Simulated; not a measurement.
# Relaxation around Pb on the Th site in ThCl₄

Pb on the Th site in ThCl₄, a crystal with space group I4₁/amd: neutral, in a supercell of 40 atoms whose total spin moment was set to 2 μB. The atoms were relaxed with PBEsol.

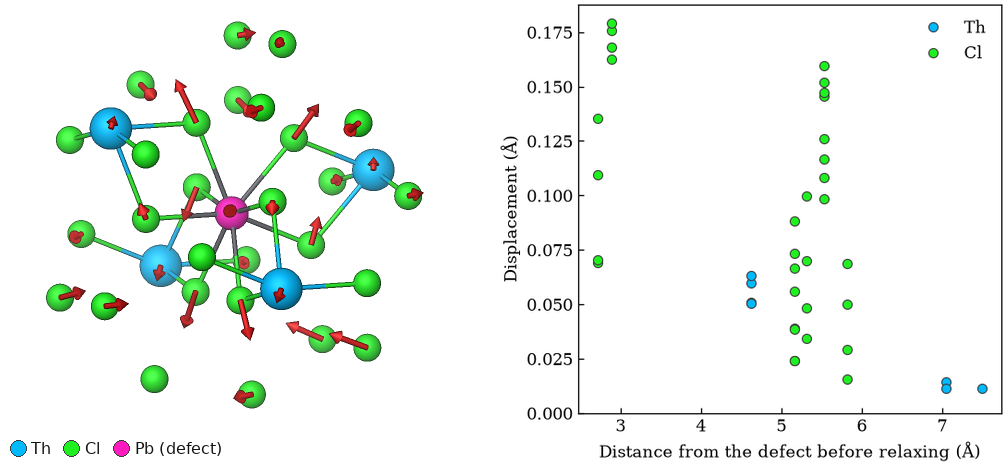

Left: the surroundings of the defect before relaxing, with arrows 8 times as long as the displacements. Right: how far each other atom moves.

The nearest neighbours of the Pb atom are eight Cl. Some of them move toward it and others away: Cl from 2.71–2.89 Å to 2.69–3.11 Å. The largest displacement of another atom is 0.18 Å; beyond 5.6 Å, half the shortest distance between a defect and its periodic image, no atom moves by more than 0.07 Å.

Run time: 2.7 min on 4 threads of Arm Neoverse V2, shared host (relaxation of atoms, PBEsol, spin-polarised, Th7PbCl32, 40 atoms, k-mesh 1×1×1, cutoff 420 eV).
